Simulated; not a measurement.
# Thermal expansion of SrO

SrO in the cubic space group Fm3̄m, with a = 5.149 Å. Computed with PBE+D3(BJ) phonons in the quasi-harmonic approximation.

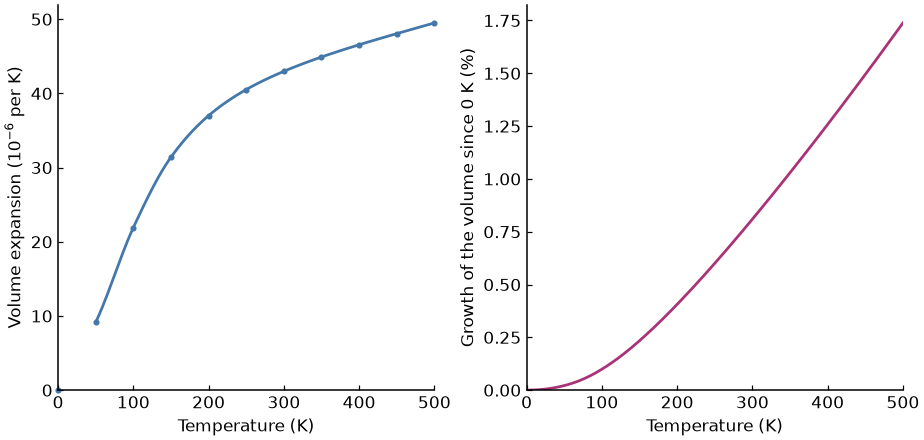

At 300 K the volume grows by 43.0 × 10⁻⁶ per kelvin, which is 14.3 × 10⁻⁶ for a length. From 0 to 500 K the volume grows by 1.74 % in all. These are quasi-harmonic values: phonons at several volumes, no other anharmonic effects.

Wall times in the study that this comes from, which may hold more runs than are used here (unnamed code, PBE+D3(BJ), SrO, 2 atoms, k-mesh 8×8×8), all on 4 threads of Arm Neoverse V1, shared host:

| run | cutoff | q-mesh | wall time |
| --- | --- | --- | --- |
| cell relaxation | 420 eV | – | 2.6 s |
| DFPT phonons and thermal expansion | 487.2 eV | 4×4×4 | 9.2 min |
